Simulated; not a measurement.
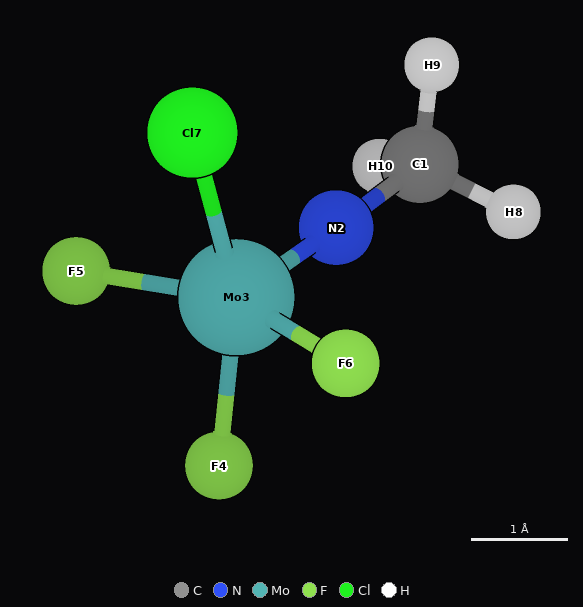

Fig. 1: The input geometry (ball-and-stick view, seen at a tilt; atoms are numbered from 1 in the order of the input). Sticks mark near contacts. Bond lengths as drawn: Cl–Mo 2.29 Å, C–H 1.09 Å, C–N 1.41 Å, F–Mo 1.85 to 1.86 Å and Mo–N 1.67 Å.

# CH3ClF3MoN: molecular dynamics (part 1 of 2)

The run: molecular dynamics of CH3ClF3MoN. Method and program: RKS r2SCAN-rvv10/def2-SVP.

The geometry comes from this level: PBE0-D4/def2-TZVP. Figures and captions count atoms from 1; the log counts them from 0 in places.

Input file
```yaml
crystal:
  periodic: [false, false, false]
  atoms:
    - {symbol: C, position_ang: [0.405390, -1.716003, -0.045843]}
    - {symbol: N, position_ang: [0.024675, -0.356088, -0.019631]}
    - {symbol: Mo, position_ang: [-0.365254, 1.269101, 0.021783]}
    - {symbol: F, position_ang: [-2.195959, 1.350273, -0.277309]}
    - {symbol: F, position_ang: [-0.194368, 1.797692, -1.746727]}
    - {symbol: F, position_ang: [-0.784529, 1.565718, 1.802914]}
    - {symbol: Cl, position_ang: [1.667726, 2.239316, 0.423129]}
    - {symbol: H, position_ang: [-0.125201, -2.264044, 0.737324]}
    - {symbol: H, position_ang: [1.483078, -1.788939, 0.128792]}
    - {symbol: H, position_ang: [0.167643, -2.148127, -1.021533]}
basis:
  gaussian: {orbitals: def2-SVP}
hamiltonian: {xc: {name: r2SCAN}, dispersion: rvv10}
md: {timestep: 2 fs, n_steps: 30, ensemble: nvt_langevin, temperature: 1500, initial_velocities: maxwell_boltzmann, friction: 0.01, seed: 825}
```

Run on 4 threads of Intel Xeon, 15 GiB of memory available, shared host.

Run as:
```bash
dft run in.yaml --threads 4 --pin off --events-out ev --progress --plain --max-ram 11315MiB
```

What the program printed
```
Functional definition: r2SCAN+rVV10
  name "r2SCAN+rVV10"
  cite "Furness, Kaplan, Ning, Perdew & Sun, J. Phys. Chem. Lett. 11, 8208 (2020) doi:10.1021/acs.jpclett.0c02405"
  cite "Furness, Kaplan, Ning, Perdew & Sun, J. Phys. Chem. Lett. 11, 9248 (2020) doi:10.1021/acs.jpclett.0c03077"
  cite "Vydrov & Van Voorhis, J. Chem. Phys. 133, 244103 (2010) doi:10.1063/1.3521275"
  cite "Sabatini, Gorni & de Gironcoli, Phys. Rev. B 87, 041108(R) (2013) doi:10.1103/PhysRevB.87.041108"
  cite "Ning et al., Phys. Rev. B 106, 075422 (2022) doi:10.1103/PhysRevB.106.075422"
  parent "r2scan"
  parameter k0 = 0.174
  parameter k1 = 0.065
  parameter a1 = 4.9479
  exchange = r2scan_x(k0 = k0, k1 = k1, a1 = a1)
  correlation = r2scan_c + rvv10(11.95, 0.0093)
1446 factors; their error is unknown
mean field evaluation 1: about -25075.6203 eV, gradient 9.0e1 eV
mean field evaluation 2: about -24873.9093 eV, gradient 2.9e2 eV
mean field evaluation 4: about -25086.4709 eV, gradient 4.6e1 eV
mean field evaluation 8: about -25091.0461 eV, gradient 6.7e-1 eV
mean field evaluation 16: about -25090.9865 eV, gradient 1.6e-3 eV
mean field -25090.98648283 eV, -922.0767459627 hartree, gradient 2.0e-5 eV, S^2 0.000000; 0 other end points of the search recorded, 0 dependent functions left out
the calculation of the forces begins
reference -25090.98650874 eV, -922.0767469148 hartree; 37, 37 occupied and 97, 97 virtual orbitals, 1446 factors
md step     0: t =     0.00 fs  T =  1350.0 K  F+E_penalty+E_count = -25090.98648283 eV  E_kin = 1.745010 eV  (36 SCF iters)
these checks for a lower state are left out or cut short: starts, cluster_reference, orbital_swaps, neighbouring_geometries, increment
1446 factors; their error is unknown
mean field -25090.66970426 eV, -922.0651045647 hartree, gradient 1.8e-5 eV, S^2 0.000000; 0 other end points of the search recorded, 0 dependent functions left out
the calculation of the forces begins
reference -25090.66973017 eV, -922.0651055168 hartree; 37, 37 occupied and 97, 97 virtual orbitals, 1446 factors
md step     1: t =     2.00 fs  T =  1107.9 K  F+E_penalty+E_count = -25090.66970426 eV  E_kin = 1.432065 eV  (35 SCF iters)
[... from here on the SCF iterations and repeated set-up lines of each step are left out, up to the last step ...]
md step     2: t =     4.00 fs  T =   935.5 K  F+E_penalty+E_count = -25090.42897421 eV  E_kin = 1.209186 eV  (35 SCF iters)
md step     3: t =     6.00 fs  T =   803.2 K  F+E_penalty+E_count = -25090.48515889 eV  E_kin = 1.038188 eV  (36 SCF iters)
md step     4: t =     8.00 fs  T =   712.8 K  F+E_penalty+E_count = -25090.26487703 eV  E_kin = 0.921306 eV  (36 SCF iters)
md step     5: t =    10.00 fs  T =   786.0 K  F+E_penalty+E_count = -25090.34175727 eV  E_kin = 1.016010 eV  (35 SCF iters)
md step     6: t =    12.00 fs  T =   888.7 K  F+E_penalty+E_count = -25090.38617161 eV  E_kin = 1.148714 eV  (35 SCF iters)
md step     7: t =    14.00 fs  T =   788.8 K  F+E_penalty+E_count = -25090.14065151 eV  E_kin = 1.019563 eV  (35 SCF iters)
md step     8: t =    16.00 fs  T =   748.2 K  F+E_penalty+E_count = -25090.10412458 eV  E_kin = 0.967163 eV  (36 SCF iters)
md step     9: t =    18.00 fs  T =   664.7 K  F+E_penalty+E_count = -25089.97840314 eV  E_kin = 0.859189 eV  (36 SCF iters)
md step    10: t =    20.00 fs  T =   433.7 K  F+E_penalty+E_count = -25089.59253451 eV  E_kin = 0.560538 eV  (35 SCF iters)
md step    11: t =    22.00 fs  T =   494.7 K  F+E_penalty+E_count = -25089.72209636 eV  E_kin = 0.639405 eV  (35 SCF iters)
md step    12: t =    24.00 fs  T =   372.8 K  F+E_penalty+E_count = -25089.52652709 eV  E_kin = 0.481910 eV  (37 SCF iters)
md step    13: t =    26.00 fs  T =   554.0 K  F+E_penalty+E_count = -25089.64063509 eV  E_kin = 0.716144 eV  (37 SCF iters)
md step    14: t =    28.00 fs  T =   699.7 K  F+E_penalty+E_count = -25089.78603350 eV  E_kin = 0.904397 eV  (37 SCF iters)
md step    15: t =    30.00 fs  T =   820.7 K  F+E_penalty+E_count = -25089.78593380 eV  E_kin = 1.060874 eV  (36 SCF iters)
md step    16: t =    32.00 fs  T =   935.5 K  F+E_penalty+E_count = -25090.01070368 eV  E_kin = 1.209208 eV  (37 SCF iters)
md step    17: t =    34.00 fs  T =   823.0 K  F+E_penalty+E_count = -25089.85290360 eV  E_kin = 1.063823 eV  (37 SCF iters)
md step    18: t =    36.00 fs  T =   842.2 K  F+E_penalty+E_count = -25089.88423879 eV  E_kin = 1.088645 eV  (37 SCF iters)
md step    19: t =    38.00 fs  T =   627.5 K  F+E_penalty+E_count = -25089.83688907 eV  E_kin = 0.811161 eV  (39 SCF iters)
md step    20: t =    40.00 fs  T =   694.2 K  F+E_penalty+E_count = -25089.76666018 eV  E_kin = 0.897357 eV  (38 SCF iters)
md step    21: t =    42.00 fs  T =   930.4 K  F+E_penalty+E_count = -25090.12027723 eV  E_kin = 1.202644 eV  (36 SCF iters)
md step    22: t =    44.00 fs  T =  1031.1 K  F+E_penalty+E_count = -25090.18328720 eV  E_kin = 1.332856 eV  (36 SCF iters)
md step    23: t =    46.00 fs  T =  1118.7 K  F+E_penalty+E_count = -25090.31162486 eV  E_kin = 1.446058 eV  (38 SCF iters)
md step    24: t =    48.00 fs  T =  1173.7 K  F+E_penalty+E_count = -25090.29620487 eV  E_kin = 1.517069 eV  (36 SCF iters)
md step    25: t =    50.00 fs  T =  1083.7 K  F+E_penalty+E_count = -25090.24706890 eV  E_kin = 1.400757 eV  (37 SCF iters)
md step    26: t =    52.00 fs  T =   839.2 K  F+E_penalty+E_count = -25090.07603741 eV  E_kin = 1.084781 eV  (36 SCF iters)
md step    27: t =    54.00 fs  T =   748.9 K  F+E_penalty+E_count = -25089.72346853 eV  E_kin = 0.968060 eV  (36 SCF iters)
md step    28: t =    56.00 fs  T =   855.4 K  F+E_penalty+E_count = -25089.90105579 eV  E_kin = 1.105640 eV  (36 SCF iters)
md step    29: t =    58.00 fs  T =   976.9 K  F+E_penalty+E_count = -25090.02935074 eV  E_kin = 1.262735 eV  (35 SCF iters)
these checks for a lower state are left out or cut short: starts, cluster_reference, orbital_swaps, neighbouring_geometries, increment
1446 factors; their error is unknown
mean field evaluation 256: about -25090.0895 eV, gradient 3.9e-4 eV
mean field -25090.08953604 eV, -922.0437837761 hartree, gradient 2.2e-5 eV, S^2 0.000000; 0 other end points of the search recorded, 0 dependent functions left out
the calculation of the forces begins
reference -25090.08956148 eV, -922.0437847107 hartree; 37, 37 occupied and 97, 97 virtual orbitals, 1446 factors
1446 factors; their error is unknown
mean field -25090.08953604 eV, -922.0437837761 hartree, gradient 2.3e-5 eV, S^2 0.000000; 1 other end points of the search recorded, 0 dependent functions left out
the calculation of the forces begins
reference -25090.08956148 eV, -922.0437847107 hartree; 37, 37 occupied and 97, 97 virtual orbitals, 1446 factors
md step    30: t =    60.00 fs  T =   997.0 K  F+E_penalty+E_count = -25090.08953604 eV  E_kin = 1.288741 eV  (39 SCF iters)
```

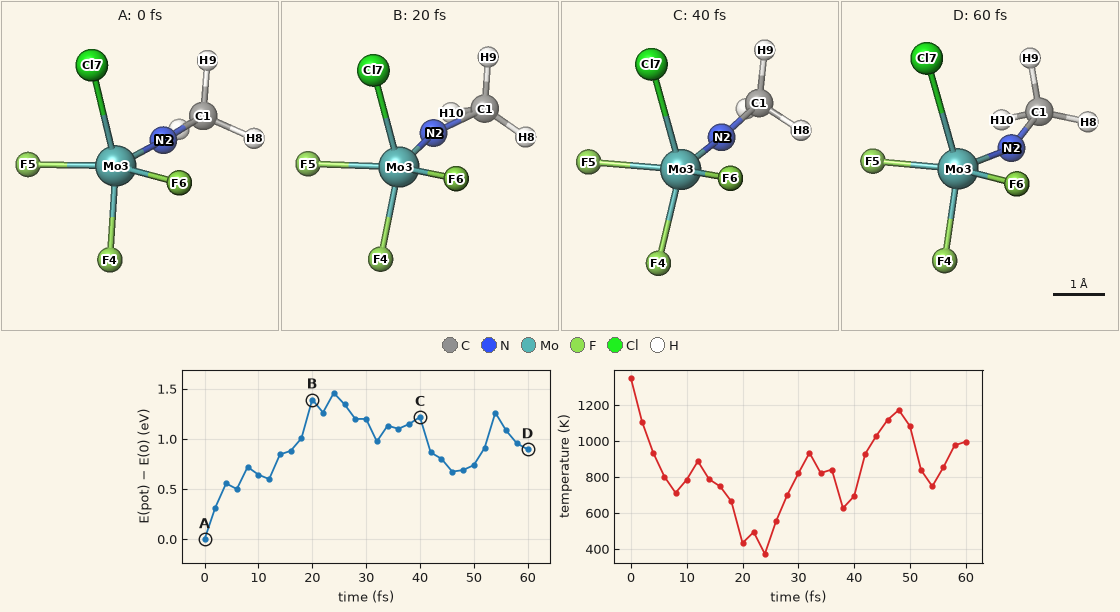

Fig. 2: Frames of the molecular dynamics (ball-and-stick, seen at a tilt) above the curves, on which the letters mark them. The trajectory kept here has 31 frames over 60 fs. The temperature starts at 1350 K, ranges from 373 to 1350 K and averages 906 K over the second half. The potential energy ends 0.897 eV above its first value. After an unweighted best fit of the last frame on the first, the root-mean-square displacement is 0.21 Å, and N2 has moved furthest (0.34 Å).

```
Total energy: -25090.08956148 eV, -922.0437847107 hartree
Atom 0 at     0.576381    -1.737314    -0.169300 Å, force     0.431273     1.794968    -5.281198 eV/Å
Atom 1 at    -0.069547    -0.513213     0.087809 Å, force     0.191976     0.345025     0.086838 eV/Å
Atom 2 at    -0.383700     1.160777     0.078706 Å, force     1.383779     0.381314     4.035084 eV/Å
Atom 3 at    -2.182042     1.319845    -0.206199 Å, force    -0.766045    -0.122642     0.117464 eV/Å
Atom 4 at    -0.202507     1.787099    -1.558287 Å, force     0.313143     0.656778    -3.093121 eV/Å
Atom 5 at    -0.650218     1.577984     1.893641 Å, force     0.092045    -0.221966    -0.785937 eV/Å
Atom 6 at     1.853149     2.298551     0.301967 Å, force    -1.420197    -1.051033     0.101738 eV/Å
Atom 7 at     0.331548    -2.585798     0.358533 Å, force    -0.952678    -2.010416     1.991305 eV/Å
Atom 8 at     1.644806    -1.534845    -0.194739 Å, force     0.638305    -0.099877     0.501119 eV/Å
Atom 9 at     0.398875    -1.993022    -1.339947 Å, force     0.088400     0.327848     2.326708 eV/Å
Dipole moment:     0.020642    -0.964398    -0.257494 e Å
```

Trajectory as extended XYZ (Å, eV, eV/Å), 31 frames, from step=0 to step=30
```
10
Properties=species:S:1:pos:R:3:forces:R:3 step=0 time_fs=0.0 energy=-25090.98648 temperature=1350.0
C     0.4054   -1.7160   -0.0458   -0.0689   0.2540   0.0056
N     0.0247   -0.3561   -0.0196    0.1413  -0.7833  -0.0282
Mo   -0.3653    1.2691    0.0218   -0.2358   0.7223   0.0081
F    -2.1960    1.3503   -0.2773   -0.2069  -0.0076  -0.0349
F    -0.1944    1.7977   -1.7467   -0.0021   0.0473  -0.2449
F    -0.7845    1.5657    1.8029   -0.0819   0.0160   0.2352
Cl    1.6677    2.2393    0.4231    0.3373   0.1565   0.0664
H    -0.1252   -2.2640    0.7373   -0.1407  -0.1912   0.2229
H     1.4831   -1.7889    0.1288    0.3149  -0.0558   0.0487
H     0.1676   -2.1481   -1.0215   -0.0571  -0.1582  -0.2789
10
Properties=species:S:1:pos:R:3:forces:R:3 step=1 time_fs=2.0 energy=-25090.66970 temperature=1107.9
C     0.4149   -1.7049   -0.0712   -0.0616  -1.8523   2.6623
N     0.0204   -0.3472   -0.0436    0.6551  -2.2093  -0.3455
Mo   -0.3663    1.2662    0.0294   -0.3132   1.6094   0.0523
F    -2.1775    1.3617   -0.2934   -0.6398  -0.0089   0.0172
F    -0.1966    1.7957   -1.7410    0.0338   0.0659  -0.2240
F    -0.7721    1.5945    1.8204   -0.0845  -0.1577  -0.0535
Cl    1.6544    2.2226    0.4141    0.6441   0.2825   0.1147
H    -0.2016   -2.2623    0.8218    1.2999   1.0671  -2.0418
H     1.5279   -1.8484    0.2245   -1.4348   0.4984  -0.4866
H     0.2337   -2.2726   -1.0191   -0.0991   0.7049   0.3050
10
Properties=species:S:1:pos:R:3:forces:R:3 step=2 time_fs=4.0 energy=-25090.42897 temperature=935.5
C     0.4229   -1.7000   -0.0871   -0.3481  -2.2014   3.5378
N     0.0232   -0.3399   -0.0667    0.9311  -3.0866  -0.5502
Mo   -0.3661    1.2628    0.0368   -0.3865   2.2583   0.0937
F    -2.1614    1.3764   -0.3089   -0.9889  -0.0181   0.0661
F    -0.1969    1.7934   -1.7367    0.0680   0.0791  -0.1783
F    -0.7589    1.6228    1.8378   -0.0917  -0.3240  -0.3319
Cl    1.6437    2.2047    0.4065    0.9525   0.4175   0.1587
H    -0.2229   -2.2115    0.8343    1.3431   0.9261  -2.2575
H     1.5010   -1.8847    0.3019   -1.2699   0.7815  -0.7394
H     0.2794   -2.3671   -0.9829   -0.2097   1.1677   0.2009
10
Properties=species:S:1:pos:R:3:forces:R:3 step=3 time_fs=6.0 energy=-25090.48516 temperature=803.2
C     0.4328   -1.6977   -0.0906   -1.2934  -1.4975   2.4863
N     0.0334   -0.3399   -0.0920    0.8687  -2.6576  -0.5946
Mo   -0.3650    1.2607    0.0438   -0.4106   2.1209   0.0074
F    -2.1507    1.3906   -0.3213   -1.1618  -0.0257   0.1267
F    -0.1959    1.7923   -1.7336    0.0868   0.0992  -0.1037
F    -0.7428    1.6488    1.8536   -0.1143  -0.4606  -0.5530
Cl    1.6357    2.1870    0.4001    1.2524   0.5597   0.1972
H    -0.1913   -2.1217    0.7766    0.3533   0.0247  -1.0700
H     1.4194   -1.8901    0.3456    0.6461   0.6466  -0.3116
H     0.2989   -2.4149   -0.9383   -0.2272   1.1903  -0.1848
10
Properties=species:S:1:pos:R:3:forces:R:3 step=4 time_fs=8.0 energy=-25090.26488 temperature=712.8
C     0.4392   -1.6974   -0.0893   -1.0889   0.0599  -0.5639
N     0.0479   -0.3470   -0.1169    0.5368  -1.2795  -0.5421
Mo   -0.3642    1.2594    0.0509   -0.3772   1.3601  -0.1267
F    -2.1443    1.4021   -0.3327   -1.2198  -0.0318   0.2009
F    -0.1948    1.7953   -1.7274    0.0976   0.1326  -0.0699
F    -0.7243    1.6713    1.8686   -0.1547  -0.5650  -0.7369
Cl    1.6289    2.1680    0.3939    1.5550   0.7071   0.2369
H    -0.1574   -2.0345    0.6926   -1.8228  -1.5226   1.7206
H     1.3614   -1.8711    0.3644    2.6537   0.2642   0.4532
H     0.3076   -2.4156   -0.9165   -0.1796   0.8750  -0.5722
10
Properties=species:S:1:pos:R:3:forces:R:3 step=5 time_fs=10.0 energy=-25090.34176 temperature=786.0
C     0.4401   -1.6988   -0.0918    0.3320   0.1784   0.6612
N     0.0643   -0.3577   -0.1424    0.0070   0.1781  -0.3192
Mo   -0.3631    1.2590    0.0585   -0.3708   0.3725  -0.3285
F    -2.1404    1.4137   -0.3428   -1.1976  -0.0409   0.2850
F    -0.1927    1.8017   -1.7175    0.1032   0.1809  -0.0910
F    -0.7046    1.6926    1.8808   -0.2154  -0.6421  -0.8478
Cl    1.6226    2.1467    0.3884    1.8974   0.8641   0.2849
H    -0.1950   -2.0195    0.6746   -1.4734  -1.5329   1.5498
H     1.4048   -1.8425    0.3714    1.1021   0.2297  -0.0677
H     0.3216   -2.3781   -0.9217   -0.1845   0.2122  -1.1267
10
Properties=species:S:1:pos:R:3:forces:R:3 step=6 time_fs=12.0 energy=-25090.38617 temperature=888.7
C     0.4443   -1.7004   -0.0910    0.1693  -0.8530   3.1873
N     0.0808   -0.3635   -0.1653   -0.4859   0.8209   0.1443
Mo   -0.3629    1.2595    0.0672   -0.4987  -0.3020  -0.6980
F    -2.1407    1.4274   -0.3530   -1.0562  -0.0650   0.3805
F    -0.1883    1.8089   -1.7090    0.0851   0.2068  -0.0528
F    -0.6856    1.7114    1.8881   -0.2947  -0.6834  -0.8465
Cl    1.6167    2.1263    0.3815    2.2451   1.0179   0.3381
H    -0.2968   -2.0772    0.7130    1.1328  -0.2489  -0.9330
H     1.5050   -1.7989    0.3551   -1.2327   0.0590  -0.6706
H     0.3300   -2.3266   -0.9663   -0.0640   0.0477  -0.8492
10
Properties=species:S:1:pos:R:3:forces:R:3 step=7 time_fs=14.0 energy=-25090.14065 temperature=788.8
C     0.4538   -1.7071   -0.0790   -0.2037  -1.5612   1.6312
N     0.0999   -0.3626   -0.1838   -0.8738   0.7066   0.7562
Mo   -0.3646    1.2594    0.0769   -0.6629  -0.6152  -1.1880
F    -2.1441    1.4442   -0.3651   -0.8373  -0.1091   0.4851
F    -0.1829    1.8157   -1.7046    0.0459   0.1889   0.1089
F    -0.6712    1.7259    1.8936   -0.3683  -0.7004  -0.8057
Cl    1.6113    2.1091    0.3733    2.5214   1.1571   0.3880
H    -0.3620   -2.1655    0.7107    2.2213   0.5699  -1.6158
H     1.5720   -1.7546    0.3171   -2.0755  -0.2827  -0.6054
H     0.3358   -2.2813   -1.0556    0.2328   0.6461   0.8455
10
Properties=species:S:1:pos:R:3:forces:R:3 step=8 time_fs=16.0 energy=-25090.10413 temperature=748.2
C     0.4670   -1.7247   -0.0584   -0.8300  -0.9393  -1.1114
N     0.1215   -0.3612   -0.2012   -1.3324   0.5752   1.3903
Mo   -0.3681    1.2588    0.0867   -0.6067  -1.0081  -1.7016
F    -2.1463    1.4616   -0.3759   -0.6967  -0.1477   0.5694
F    -0.1774    1.8204   -1.7016    0.0008   0.1726   0.2854
F    -0.6591    1.7357    1.8982   -0.4449  -0.6985  -0.7347
Cl    1.6064    2.0964    0.3678    2.7119   1.2856   0.4267
H    -0.3401   -2.2367    0.6487    1.9398   0.7361  -1.0697
H     1.5572   -1.7177    0.2706   -1.1011  -0.6483  -0.0086
H     0.3627   -2.2246   -1.1288    0.3594   0.6723   1.9543
10
Properties=species:S:1:pos:R:3:forces:R:3 step=9 time_fs=18.0 energy=-25089.97840 temperature=664.7
C     0.4753   -1.7509   -0.0341   -0.6983   1.5155  -4.6863
N     0.1380   -0.3592   -0.2186   -1.7481   0.3860   2.0258
Mo   -0.3729    1.2575    0.0960   -0.4259  -1.2804  -2.2616
F    -2.1484    1.4806   -0.3837   -0.5929  -0.1846   0.6389
F    -0.1737    1.8237   -1.7018   -0.0464   0.1471   0.5032
F    -0.6481    1.7437    1.9007   -0.5236  -0.6873  -0.6195
Cl    1.6029    2.0879    0.3640    2.7899   1.3671   0.4417
H    -0.2475   -2.2641    0.5566   -0.4845  -0.5962   1.0614
H     1.4995   -1.7028    0.2356    1.4057  -0.7891   0.8592
H     0.3980   -2.1488   -1.1469    0.3241   0.1218   2.0372
```

The run behind this (10 atoms in its input) needed 1.9 min on 4 threads of Intel Xeon Platinum 8488C. The machine was shared, and the program was a development build.
